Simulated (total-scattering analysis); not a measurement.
# Amorphous Si: neighbours and angles

The sample is amorphous Si at 300 K, 500 atoms in a periodic box. The method: classical molecular dynamics, modified Tersoff potential (Kumagai, Izumi, Hara and Sakai, Comput. Mater. Sci. 39, 457 (2007)). The density is 2.52 g/cm³. All curves are averages over 8.0 ps. How it was made: 500 atoms placed at random at 2.4 g/cm³, melted at 2600 K for 8 ps, cooled at 1000 K/ps. So fast a quench leaves no time for crystals. Simulated quenches are so fast that they leave more atoms with five neighbours, and more rings of five, than real amorphous material has.

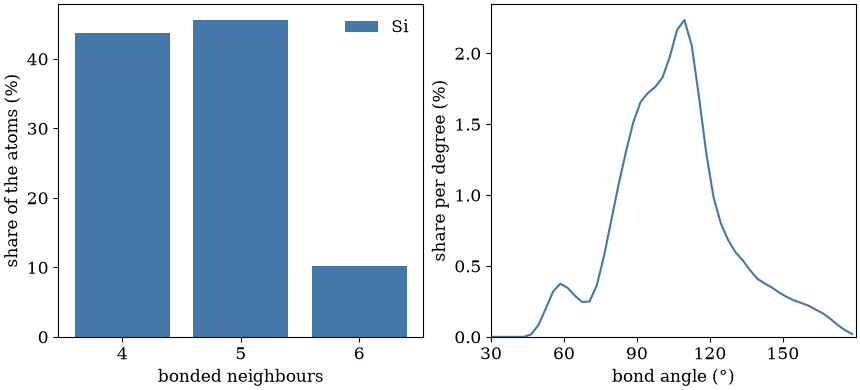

Two atoms count as bonded up to 2.94 Å for Si–Si, the first minimum of their pair function. Si atoms have four or five neighbours about equally often (44 and 46 %; 4.67 on average). The angle between two bonds at an atom is most often about 109°.

The run (LAMMPS, dynamics of 25365 steps in all, Si, 500 atoms) took 80 s on 1 thread of Arm Neoverse V1, shared host.
